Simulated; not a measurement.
**Charge state 0 of O_i (void) in MgF2 (P4_2/mnm)**

Aim: the structure, spin and electronic states of O_i (void) in MgF2 (P4_2/mnm) with charge 0. The model is a cell of 72 host atoms with 1 O put in.

Program: an electronic-structure code. Level of theory: plane-wave PAW DFT, PBEsol; relaxation and single points of a defect supercell. Results are calculated unless marked as measured.

### 1. Starting point

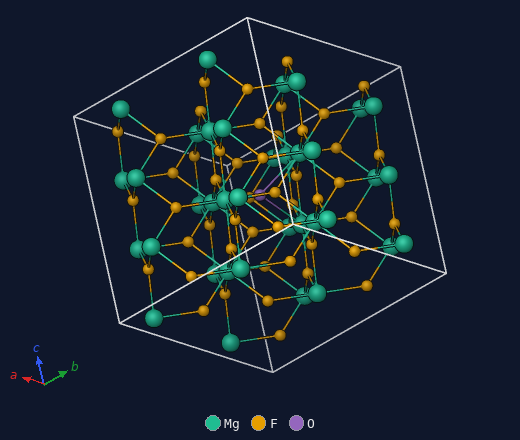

The starting structure, seen from a free direction (magnesium teal, fluorine orange, oxygen purple). Some periodic images of atoms are drawn too.

The cell holds 73 atoms: 24 Mg, 48 F and 1 O. Its edges and angles: a = 9.279 Å, b = 9.279 Å, c = 9.191 Å, α = 90.0°, β = 90.0°, γ = 90.0°. It derives from MgF2 (space group P4_2/mnm). Nearest the centre at fractional (0.000, 0.250, 0.250): O73 at 0.00 Å, F6 at 1.84 Å, F45 at 1.84 Å, F40 at 1.84 Å, F11 at 1.84 Å, Mg26 at 2.44 Å, Mg8 at 2.44 Å, Mg37 at 2.44 Å.

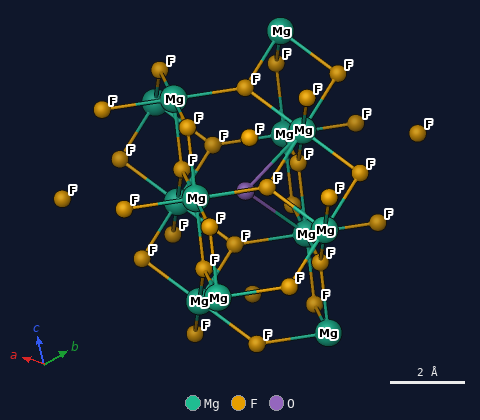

The atoms within 5 Å of the centre. Bonds to atoms that aren't drawn are left out.

As a file:

```xyz
73
Lattice="9.2787 0.0000 0.0000 0.0000 9.2787 0.0000 0.0000 0.0000 9.1909" Properties=species:S:1:pos:R:3 pbc="T T T"
Mg    2.3197    2.3197    1.5318
Mg    0.0000    0.0000    0.0000
F     3.2315    3.2315    0.0000
F     3.7276    0.9118    1.5318
F     1.4079    1.4079    0.0000
F     0.9118    3.7276    1.5318
Mg    2.3197    2.3197    4.5955
Mg    0.0000    0.0000    3.0636
F     3.2315    3.2315    3.0636
F     3.7276    0.9118    4.5955
F     1.4079    1.4079    3.0636
F     0.9118    3.7276    4.5955
Mg    2.3197    2.3197    7.6591
Mg    0.0000    0.0000    6.1273
F     3.2315    3.2315    6.1273
F     3.7276    0.9118    7.6591
F     1.4079    1.4079    6.1273
F     0.9118    3.7276    7.6591
Mg    2.3197    6.9591    1.5318
Mg    0.0000    4.6394    0.0000
F     3.2315    7.8709    0.0000
F     3.7276    5.5512    1.5318
F     1.4079    6.0472    0.0000
F     0.9118    8.3669    1.5318
Mg    2.3197    6.9591    4.5955
Mg    0.0000    4.6394    3.0636
F     3.2315    7.8709    3.0636
F     3.7276    5.5512    4.5955
F     1.4079    6.0472    3.0636
F     0.9118    8.3669    4.5955
Mg    2.3197    6.9591    7.6591
Mg    0.0000    4.6394    6.1273
F     3.2315    7.8709    6.1273
F     3.7276    5.5512    7.6591
F     1.4079    6.0472    6.1273
F     0.9118    8.3669    7.6591
Mg    6.9591    2.3197    1.5318
Mg    4.6394    0.0000    0.0000
F     7.8709    3.2315    0.0000
F     8.3669    0.9118    1.5318
F     6.0472    1.4079    0.0000
F     5.5512    3.7276    1.5318
Mg    6.9591    2.3197    4.5955
Mg    4.6394    0.0000    3.0636
F     7.8709    3.2315    3.0636
F     8.3669    0.9118    4.5955
F     6.0472    1.4079    3.0636
F     5.5512    3.7276    4.5955
Mg    6.9591    2.3197    7.6591
Mg    4.6394    0.0000    6.1273
F     7.8709    3.2315    6.1273
F     8.3669    0.9118    7.6591
F     6.0472    1.4079    6.1273
F     5.5512    3.7276    7.6591
Mg    6.9591    6.9591    1.5318
Mg    4.6394    4.6394    0.0000
F     7.8709    7.8709    0.0000
F     8.3669    5.5512    1.5318
F     6.0472    6.0472    0.0000
F     5.5512    8.3669    1.5318
Mg    6.9591    6.9591    4.5955
Mg    4.6394    4.6394    3.0636
F     7.8709    7.8709    3.0636
F     8.3669    5.5512    4.5955
F     6.0472    6.0472    3.0636
F     5.5512    8.3669    4.5955
Mg    6.9591    6.9591    7.6591
Mg    4.6394    4.6394    6.1273
F     7.8709    7.8709    6.1273
F     8.3669    5.5512    7.6591
F     6.0472    6.0472    6.1273
F     5.5512    8.3669    7.6591
O     0.0000    2.3197    2.2977
```

The host's dielectric constants go in as inputs: (2.03, 2.03, 2.06) for the electrons alone, (5.73, 5.73, 4.84) with the ions, from a response run on this crystal (DFPT, PBEsol) at that run's own cell.

The cell's shortest repeat is 9.2 Å.

### 2. Geometry, PBEsol

Random displacements of about 0.05 Å break the site symmetry at the start, so that the relaxation can reach a distorted minimum if there is one. Forces are taken at one point at (¼, ¼, ¼).

A first try with fixed occupations did not converge (102 cycles in all, 88 s). This run has a Fermi–Dirac width of 0.01 eV.

File q0.relax_smeared/input.yaml:

```yaml
crystal:
  lattice:
    - [4.63936861, 0.0, 0.0]
    - [0.0, 4.63936861, 0.0]
    - [0.0, 0.0, 3.06364118]
  atoms:
    - { symbol: Mg, position: [0.5, 0.5, 0.5] }
    - { symbol: Mg, position: [0.0, 0.0, 0.0] }
    - { symbol: F, position: [0.69653738, 0.69653738, 0.0] }
    - { symbol: F, position: [0.80346262, 0.19653738, 0.5] }
    - { symbol: F, position: [0.30346262, 0.30346262, 0.0] }
    - { symbol: F, position: [0.19653738, 0.80346262, 0.5] }
  supercell: [2, 2, 3]
  defects: [{ interstitial: { symbol: O, position: [0.0, 0.25, 0.25] } }]
basis:
  ecutwfc: 420
  xc_grid: 2
hamiltonian:
  xc: pbesol
  pseudopotentials: { kind: paw, paw: { folder: soft_1 }, xc_functional: pbe }
kpoints:
  mp_grid: { grid: [1, 1, 1], shift: [0.25, 0.25, 0.25] }
scf:
  occupations: { method: fermi_dirac, width: 0.01 }
  max_iter: 60
output:
  forces: true
  charged_corrections: { epsilon: [2.03, 2.03, 2.06], static_epsilon: [5.73, 5.73, 4.84] }
relax:
  f_tol: 0.02
  max_steps: 80
  random_displacement: { amplitude: 0.05, seed: 5284 }
checkpoint:
  write: "../q0.relax_smeared.run"
  compress: false
  write_wavefunctions: true
  write_every: 100000
```

The run is started by

```
> dft run input.yaml --threads 4 --pin off --max-ram 7536MiB --backend cpu --events-out ev --progress --plain --runs-dir out
```

Numbers of over 12 decimals in the logs are rounded to 6 here.

Output:

```text
[... repeated set-up lines and file paths are left out, and long positions are rounded to six places ...]
Engine: dft, aarch64-unknown-linux-gnu
Pseudopotentials: kind: paw
Pseudopotential: Mg, paw, valence charge 10, recommended cutoff 420 eV (normal), soft_1/Mg.paw
Pseudopotential: F, paw, valence charge 7, recommended cutoff 420 eV (normal), soft_1/F.paw
Pseudopotential: O, paw, valence charge 6, recommended cutoff 420 eV (normal), soft_1/O.paw
Functional definition: PBEsol
  exchange = pbesol_x
  correlation = pbesol_c
Crystal: 73 atoms, lattice volume = 791.292 Å³
Basis set: ecut = 420 eV, 15483 PW (Γ), exchange–correlation on 128×128×128 points (8 copies of the dense FFT grid, shifted against one another)
Bands: 364, of which v1, the nominal top of the filled ones, is band 291 counted from 1 (290 counted from 0)
Symmetry: 1 space group operations
k-points: 1
Non-local potential: Mg, projectors of the file, l = 0: 3, l = 1: 2, l = 2: 1
Non-local potential: F, projectors of the file, l = 0: 2, l = 1: 2, l = 2: 1
Non-local potential: O, projectors of the file, l = 0: 2, l = 1: 2, l = 2: 1
PAW form: soft (Blöchl's): semilocal exchange-correlation on the pseudo side does not see the compensation charge
PAW frozen core: Mg, regenerated for the run's functional, and the local potential with it (the file was generated under x = pbe(κ = 0.804, μ = 0.219515), c = pbe(β = 0.066725))
PAW frozen core: F, regenerated for the run's functional, and the local potential with it (the file was generated under x = pbe(κ = 0.804, μ = 0.219515), c = pbe(β = 0.066725))
PAW frozen core: O, regenerated for the run's functional, and the local potential with it (the file was generated under x = pbe(κ = 0.804, μ = 0.219515), c = pbe(β = 0.066725))
PAW one-centre angular grid: Mg, 110 points (default); XC on 64 Gauss nodes
PAW one-centre angular grid: F, 110 points (default); XC on 64 Gauss nodes
PAW one-centre angular grid: O, 110 points (default); XC on 64 Gauss nodes
Initial density: superposition of atomic densities (chi_scale 0.1, normalization cell, long waves kept (reshape's long-wave potential 0.14 eV rms))
Initial wavefunctions: pseudopotential atomic-orbital guess
Functional: x = pbesol(κ = 0.804, μ = 0.123457), c = pbesol(β = 0.046)
SCF iter   1: F=—  HF=-85005.982926 eV  |F-HF|=—  |Δ(HF+E_count)|=         —  Δρ=1.18e-1  dr2=7.35e1  ethr=3.10e-3  ⟨swp⟩=6.0  Hψ=1397  notcnv=0  defer=22
preconditioner: auto → Resta (q_TF=auto, 2.592 Å⁻¹)  ε∞=3.0  [insulator: Δε(μ)=0.031 eV  Ē_g=18.264 eV  σ=0.010 eV  W_gap=0.66  n_scr=250 (ndim 8)  ℏωp=26.1 eV  f_vac=0.004  D(μ)=56.90/eV (n_scr^D=618)  ε∞_Penn≈3.0]
SCF iter   2: F=—  HF=-84985.441882 eV  |F-HF|=—  |Δ(HF+E_count)|=    2.05e1  Δρ=5.59e-2  dr2=1.83e1  ethr=3.10e-3  ⟨swp⟩=3.0  Hψ=694  notcnv=0  defer=68
SCF iter   3: F=—  HF=-84982.189477 eV  |F-HF|=—  |Δ(HF+E_count)|=    3.25e0  Δρ=4.72e-2  dr2=5.89e0  ethr=3.10e-3  ⟨swp⟩=2.0  Hψ=568  notcnv=0  defer=68
SCF iter   4: F=—  HF=-84980.661521 eV  |F-HF|=—  |Δ(HF+E_count)|=    1.53e0  Δρ=2.63e-2  dr2=1.85e0  ethr=1.01e-3  ⟨swp⟩=2.0  Hψ=571  notcnv=0  defer=68
SCF iter   5: F=—  HF=-84981.604686 eV  |F-HF|=—  |Δ(HF+E_count)|=   9.43e-1  Δρ=4.31e-2  dr2=3.80e0  ethr=3.18e-4  ⟨swp⟩=2.0  Hψ=496  notcnv=0  defer=68
SCF iter   6: F=—  HF=-84981.121899 eV  |F-HF|=—  |Δ(HF+E_count)|=   4.83e-1  Δρ=3.57e-2  dr2=2.60e0  ethr=3.18e-4  ⟨swp⟩=2.0  Hψ=567  notcnv=0  defer=68
SCF iter   7: F=—  HF=-84980.554551 eV  |F-HF|=—  |Δ(HF+E_count)|=   5.67e-1  Δρ=2.60e-2  dr2=1.46e0  ethr=3.18e-4  ⟨swp⟩=3.0  Hψ=497  notcnv=0  defer=68
SCF iter   8: F=—  HF=-84980.562706 eV  |F-HF|=—  |Δ(HF+E_count)|=   8.15e-3  Δρ=2.57e-2  dr2=1.36e0  ethr=2.50e-4  ⟨swp⟩=1.0  Hψ=419  notcnv=0  defer=68
SCF iter   9: F=—  HF=-84980.513113 eV  |F-HF|=—  |Δ(HF+E_count)|=   4.96e-2  Δρ=2.34e-2  dr2=1.14e0  ethr=2.33e-4  ⟨swp⟩=2.0  Hψ=443  notcnv=0  defer=68
SCF iter  10: F=—  HF=-84980.451162 eV  |F-HF|=—  |Δ(HF+E_count)|=   6.20e-2  Δρ=4.88e-3  dr2=5.19e-2  ethr=1.96e-4  ⟨swp⟩=1.0  Hψ=296  notcnv=0  defer=68
SCF iter  11: F=—  HF=-84980.453145 eV  |F-HF|=—  |Δ(HF+E_count)|=   1.98e-3  Δρ=8.55e-3  dr2=1.54e-1  ethr=8.91e-6  ⟨swp⟩=1.0  Hψ=296  notcnv=0  defer=68
SCF iter  12: F=—  HF=-84980.450732 eV  |F-HF|=—  |Δ(HF+E_count)|=   2.41e-3  Δρ=3.98e-3  dr2=3.37e-2  ethr=8.91e-6  ⟨swp⟩=1.0  Hψ=296  notcnv=0  defer=68
SCF iter  13: F=—  HF=-84980.454519 eV  |F-HF|=—  |Δ(HF+E_count)|=   3.79e-3  Δρ=1.01e-2  dr2=2.10e-1  ethr=5.79e-6  ⟨swp⟩=2.0  Hψ=444  notcnv=0  defer=68  recentre
SCF iter  14: F=—  HF=-84980.452252 eV  |F-HF|=—  |Δ(HF+E_count)|=   2.27e-3  Δρ=7.19e-3  dr2=1.10e-1  ethr=5.79e-6  ⟨swp⟩=1.0  Hψ=296  notcnv=0  defer=68
SCF iter  15: F=—  HF=-84980.450308 eV  |F-HF|=—  |Δ(HF+E_count)|=   1.94e-3  Δρ=2.05e-3  dr2=8.71e-3  ethr=5.79e-6  ⟨swp⟩=1.0  Hψ=296  notcnv=0  defer=68
SCF iter  16: F=—  HF=-84980.451894 eV  |F-HF|=—  |Δ(HF+E_count)|=   1.59e-3  Δρ=3.78e-4  dr2=3.14e-4  ethr=1.50e-6  ⟨swp⟩=1.0  Hψ=296  notcnv=0  defer=68
SCF iter  17: F=—  HF=-84980.451904 eV  |F-HF|=—  |Δ(HF+E_count)|=   1.00e-5  Δρ=6.82e-4  dr2=1.12e-3  ethr=5.40e-8  ⟨swp⟩=1.0  Hψ=296  notcnv=0  defer=68
SCF iter  18: F=—  HF=-84980.451890 eV  |F-HF|=—  |Δ(HF+E_count)|=   1.38e-5  Δρ=3.16e-4  dr2=2.64e-4  ethr=5.40e-8  ⟨swp⟩=1.0  Hψ=296  notcnv=0  defer=68
SCF iter  19: F=—  HF=-84980.451887 eV  |F-HF|=—  |Δ(HF+E_count)|=   3.30e-6  Δρ=1.51e-4  dr2=7.49e-5  ethr=4.54e-8  ⟨swp⟩=1.0  Hψ=296  notcnv=0  defer=68
SCF iter  20: F=—  HF=-84980.451886 eV  |F-HF|=—  |Δ(HF+E_count)|=   8.99e-7  Δρ=5.70e-5  dr2=1.00e-5  ethr=1.29e-8  ⟨swp⟩=1.0  Hψ=296  notcnv=0  defer=68
SCF iter  21: F=-84980.451885 eV  HF=-84980.451886 eV  |F-HF|=6.69e-7  |Δ(HF+E_count)|=   1.37e-7  Δρ=1.50e-5  dr2=8.67e-7  ethr=1.72e-9  ⟨swp⟩=2.0  Hψ=645  notcnv=0
SCF 1 converged in 21 iterations: F = -84980.451885 eV  dr2 = 8.67e-7
  greatest PAW one-centre occupation: 1.000 electrons in one spin orbital (limit 2), on the Mg atom at site 43 (counted from 0), in its partial waves of l = 0
relax step   1: F+E_penalty+E_count = -84980.45188526 eV  Δ(F+E_penalty+E_count) = +0.000e0 eV  max|allowed force component| = 3.711e0 eV/Å  Δτ_max = 0.0000 Å  (21 SCF iters, dr2 threshold 1.00e-5 eV, accepted)
[... the SCF cycles and remarks between the steps are left out from here to the last step ...]
relax step   2: F+E_penalty+E_count = -84982.63781734 eV  Δ(F+E_penalty+E_count) = -2.186e0 eV  max|allowed force component| = 1.328e0 eV/Å  Δτ_max = 0.1952 Å  (16 SCF iters, dr2 threshold 1.00e-4 eV, accepted)
relax step   3: F+E_penalty+E_count = -84983.39897903 eV  Δ(F+E_penalty+E_count) = -7.612e-1 eV  max|allowed force component| = 7.253e-1 eV/Å  Δτ_max = 0.1556 Å  (17 SCF iters, dr2 threshold 1.00e-4 eV, accepted)
relax step   4: F+E_penalty+E_count = -84983.60461102 eV  Δ(F+E_penalty+E_count) = -2.056e-1 eV  max|allowed force component| = 1.091e0 eV/Å  Δτ_max = 0.1086 Å  (16 SCF iters, dr2 threshold 6.74e-5 eV, accepted)
relax step   5: F+E_penalty+E_count = -84983.91361115 eV  Δ(F+E_penalty+E_count) = -3.090e-1 eV  max|allowed force component| = 1.421e0 eV/Å  Δτ_max = 0.1963 Å  (13 SCF iters, dr2 threshold 1.00e-4 eV, accepted)
relax step   6: F+E_penalty+E_count = -84984.28703355 eV  Δ(F+E_penalty+E_count) = -3.734e-1 eV  max|allowed force component| = 1.594e0 eV/Å  Δτ_max = 0.1949 Å  (8 SCF iters, dr2 threshold 1.00e-4 eV, accepted)
relax step   7: F+E_penalty+E_count = -84984.75215963 eV  Δ(F+E_penalty+E_count) = -4.651e-1 eV  max|allowed force component| = 1.215e0 eV/Å  Δτ_max = 0.1950 Å  (7 SCF iters, dr2 threshold 1.00e-4 eV, accepted)
relax step   8: F+E_penalty+E_count = -84985.08583838 eV  Δ(F+E_penalty+E_count) = -3.337e-1 eV  max|allowed force component| = 9.942e-1 eV/Å  Δτ_max = 0.2000 Å  (7 SCF iters, dr2 threshold 1.00e-4 eV, accepted)
relax step   9: F+E_penalty+E_count = -84985.29823897 eV  Δ(F+E_penalty+E_count) = -2.124e-1 eV  max|allowed force component| = 9.407e-1 eV/Å  Δτ_max = 0.1968 Å  (6 SCF iters, dr2 threshold 1.00e-4 eV, accepted)
relax step  10: F+E_penalty+E_count = -84985.49349695 eV  Δ(F+E_penalty+E_count) = -1.953e-1 eV  max|allowed force component| = 4.846e-1 eV/Å  Δτ_max = 0.2000 Å  (6 SCF iters, dr2 threshold 1.00e-4 eV, accepted)
relax step  11: F+E_penalty+E_count = -84985.59660966 eV  Δ(F+E_penalty+E_count) = -1.031e-1 eV  max|allowed force component| = 1.872e-1 eV/Å  Δτ_max = 0.2000 Å  (6 SCF iters, dr2 threshold 6.23e-5 eV, accepted)
relax step  12: F+E_penalty+E_count = -84985.63218958 eV  Δ(F+E_penalty+E_count) = -3.558e-2 eV  max|allowed force component| = 3.044e-1 eV/Å  Δτ_max = 0.2000 Å  (7 SCF iters, dr2 threshold 5.23e-6 eV, accepted)
relax step  13: F+E_penalty+E_count = -84985.64380723 eV  Δ(F+E_penalty+E_count) = -1.162e-2 eV  max|allowed force component| = 3.643e-1 eV/Å  Δτ_max = 0.0908 Å  (6 SCF iters, dr2 threshold 1.38e-5 eV, accepted)
relax step  14: F+E_penalty+E_count = -84985.69582437 eV  Δ(F+E_penalty+E_count) = -5.202e-2 eV  max|allowed force component| = 2.682e-1 eV/Å  Δτ_max = 0.2000 Å  (6 SCF iters, dr2 threshold 1.00e-4 eV, accepted)
relax step  15: F+E_penalty+E_count = -84985.73535575 eV  Δ(F+E_penalty+E_count) = -3.953e-2 eV  max|allowed force component| = 2.658e-1 eV/Å  Δτ_max = 0.2000 Å  (6 SCF iters, dr2 threshold 3.90e-5 eV, accepted)
relax step  16: F+E_penalty+E_count = -84985.73882341 eV  Δ(F+E_penalty+E_count) = -3.468e-3 eV  max|allowed force component| = 3.885e-2 eV/Å  Δτ_max = 0.0336 Å  (5 SCF iters, dr2 threshold 3.83e-5 eV, accepted)
relax step  17: F+E_penalty+E_count = -84985.73882568 eV  Δ(F+E_penalty+E_count) = -2.273e-6 eV  max|allowed force component| = 3.904e-2 eV/Å  Δτ_max = 0.0000 Å  (5 SCF iters, accepted)
SCF iter   1: F=—  HF=-84985.737746 eV  |F-HF|=—  |Δ(HF+E_count)|=         —  Δρ=9.66e-4  dr2=2.12e-3  ethr=3.87e-6  ⟨swp⟩=5.0  Hψ=860  notcnv=0  defer=68
SCF iter   2: F=—  HF=-84985.737389 eV  |F-HF|=—  |Δ(HF+E_count)|=   3.58e-4  Δρ=4.81e-4  dr2=5.15e-4  ethr=3.64e-7  ⟨swp⟩=2.0  Hψ=685  notcnv=0  defer=68
SCF iter   3: F=—  HF=-84985.737327 eV  |F-HF|=—  |Δ(HF+E_count)|=   6.17e-5  Δρ=2.15e-4  dr2=1.80e-4  ethr=8.86e-8  ⟨swp⟩=2.0  Hψ=562  notcnv=0  defer=68
SCF iter   4: F=—  HF=-84985.737327 eV  |F-HF|=—  |Δ(HF+E_count)|=   2.13e-7  Δρ=3.01e-5  dr2=3.26e-6  ethr=3.09e-8  ⟨swp⟩=2.0  Hψ=563  notcnv=0  defer=68
SCF iter   5: F=—  HF=-84985.739159 eV  |F-HF|=—  |Δ(HF+E_count)|=   1.83e-3  Δρ=8.97e-6  dr2=3.17e-7  ethr=5.61e-10  ⟨swp⟩=3.0  Hψ=587  notcnv=0  defer=68
SCF iter   6: F=-84985.739159 eV  HF=-84985.739159 eV  |F-HF|=8.44e-10  |Δ(HF+E_count)|=   1.83e-8  Δρ=3.04e-6  dr2=4.20e-8  ethr=1.72e-11  ⟨swp⟩=4.0  Hψ=1212  notcnv=0
SCF 18 converged in 6 iterations: F = -84985.739159 eV  dr2 = 4.20e-8
relax step  18: F+E_penalty+E_count = -84985.73915871 eV  Δ(F+E_penalty+E_count) = -3.330e-4 eV  max|allowed force component| = 4.926e-3 eV/Å  Δτ_max = 0.0063 Å  (6 SCF iters, accepted)
NSCF: frozen V_eff on 1 k-points
the band table was solved once a step of the walk had ended and its energy, with any forces and stress, was formed, with the checks that follow a solve (1396 applications of the Hamiltonian). They found nothing against the state; [...]
SCF converged after 6 iterations
Free energy (F): -84985.739159 eV
Harris-Foulkes:  -84985.739159 eV  (|F-HF|=8.44e-10)
Internal energy: -84985.739159 eV  (E = F + TS)
E sigma→0 (E₀):  -84985.739159 eV
Fermi energy:    5.194139 eV
--- Per-component energies (eV) ---
  E_band       = -9855.567048
  E_kinetic    = 11417.291248
  E_local      = -66307.440441  (includes V_loc(G=0)·N_el)
  E_nonlocal   = 8941.075667
  E_hartree    = 23150.108340
  E_xc         = -4378.731428
  E_vxc        = -5655.259826  (∫ρ·V_xc dr)
  E_paw        = -16629.295543  (= ΣΔE_a)
  E_vpaw       = -4551.478112  (= ΣTr[D̂ρ^β])
  E_aug_tail   = 0.030600  (compensation charges beyond the density's cutoff)
  E_ewald      = -41182.262834
  E_core_change = 3.485231  (= ΣΔE_core)
  E_smearing   = -0.000000  (= −TS)
  E_closure    = 0.000000  (closes the sum)
  Σ components = -84985.739159   (vs F -84985.739159, Δ=0.00e0)
--- Forces (eV/Å), atoms counted from 1 ---
  atom   1  Mg    -0.00082412     0.00161847    -0.00163870
  atom   2  Mg    -0.00175839    -0.00064271    -0.00144015
  [... 3 atoms left out ...]
  atom   6  F      0.00122302    -0.00071925    -0.00033127
  [... 1 atom left out ...]
  atom   8  Mg    -0.00105492     0.00044223    -0.00041301
  [... 2 atoms left out ...]
  atom  11  F     -0.00017687     0.00486352    -0.00034985
  atom  12  F      0.00111176    -0.00065232     0.00024685
  [... 13 atoms left out ...]
  atom  26  Mg    -0.00065250    -0.00023852     0.00030983
  [... 10 atoms left out ...]
  atom  37  Mg     0.00164877     0.00127532     0.00014392
  [... 2 atoms left out ...]
  atom  40  F      0.00090897     0.00061589     0.00020235
  [... 4 atoms left out ...]
  atom  45  F     -0.00074596    -0.00133335    -0.00009912
  [... 27 atoms left out ...]
  atom  73  O      0.00045498    -0.00492439     0.00011780
  max |Σ_I F_I| component: 1.27e-4 eV/Å
--- Band table (eV) ---
  k-point 0: bands = ["-68.2698", "-68.2500", "-68.1608", "-68.1600", [... 356 left out ...] "17.9151", "17.9452", "18.0005", "18.0429"]
--- Relaxed structure (18 steps of the walk, 18 accepted, 0 SCFs on fresh bases) ---
  F+E_penalty+E_count = -84985.73915871 eV   max|allowed force component| = 4.926e-3 eV/Å
  atoms:
    - { symbol: Mg, position: [0.251842, 0.260930, 0.161331] }
    - { symbol: Mg, position: [-0.004180, 0.001816, -0.001369] }
    [... 3 atoms left out ...]
    - { symbol: F, position: [0.095989, 0.407621, 0.165850] }
    [... 1 atom left out ...]
    - { symbol: Mg, position: [-0.013135, -0.003449, 0.332202] }
    [... 2 atoms left out ...]
    - { symbol: F, position: [0.225663, 0.036765, 0.332226] }
    - { symbol: F, position: [0.095991, 0.407624, 0.498554] }
    [... 13 atoms left out ...]
    - { symbol: Mg, position: [-0.004951, 0.505027, 0.332201] }
    [... 10 atoms left out ...]
    - { symbol: Mg, position: [0.746647, 0.252552, 0.164940] }
    [... 2 atoms left out ...]
    - { symbol: F, position: [0.894725, 0.097896, 0.164108] }
    [... 4 atoms left out ...]
    - { symbol: F, position: [0.846735, 0.350429, 0.332204] }
    [... 27 atoms left out ...]
    - { symbol: O, position: [0.136458, 0.167320, 0.332196] }
```

It took 4.6 min on 4 threads of Arm Neoverse V1, shared host; peak memory 1.8 GiB; 18 min of CPU time.

[end of part 1 of 2]

[Logs are printed without paths, hosts, clocks, repeated set-up lines and the standing remarks that a program may print on its own settings, such as how far it seeks lower states.]

[Hosts, paths, dates, database ids (printed as entryN), source tags and the programs' standing remarks are cut or masked in the printed files.]

[A defect's name tells the site on which it was built; relaxed atoms can leave that site.]

[For some hosts the program warned that the k-mesh of the response run may be too coarse for force constants and the static dielectric constant; such warnings are not shown here.]
